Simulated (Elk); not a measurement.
# A spectrum of AlAs on a coarse and a fine mesh

AlAs (space group F4̄3m, No. 216), with a = 5.661 Å. Two runs with PBEsol in Elk differ in the mesh of k-points alone. The plot shows ε₂, with Lorentzian lines of 0.20 eV full width.

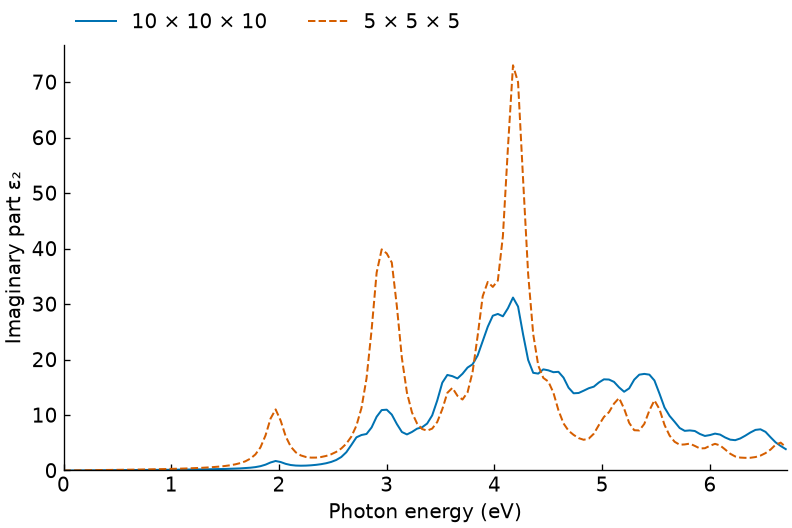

The two curves differ by up to 57 % of the tallest peak. The coarse mesh has peaks at 2.0, 3.0 and 4.2 eV where the fine one gives less than two thirds of the height. With few points each transition shows as a line of its own, so such peaks belong largely to the sampling, not to the crystal. The finer curve still shows ripples too, so it isn't settled either. The dielectric constant ε∞ changes as well, from 13.57 to 10.28.

Values given without a source come from calculations.

Measured cost of this study's runs, whether or not they are used above (Elk, PBEsol, LAPW, AlAs, 2 atoms), all on 4 threads of Arm Neoverse V1, shared host:

| run | k-mesh | wall time |
| --- | --- | --- |
| SCF | 10×10×10 | 16 s |
| independent-particle spectrum | 10×10×10 | 1.1 s |
| SCF | 5×5×5 | 5.6 s |
| independent-particle spectrum | 5×5×5 | 0.4 s |

Each time is that of one step. Some steps read the files of earlier runs, which need not all be listed here.
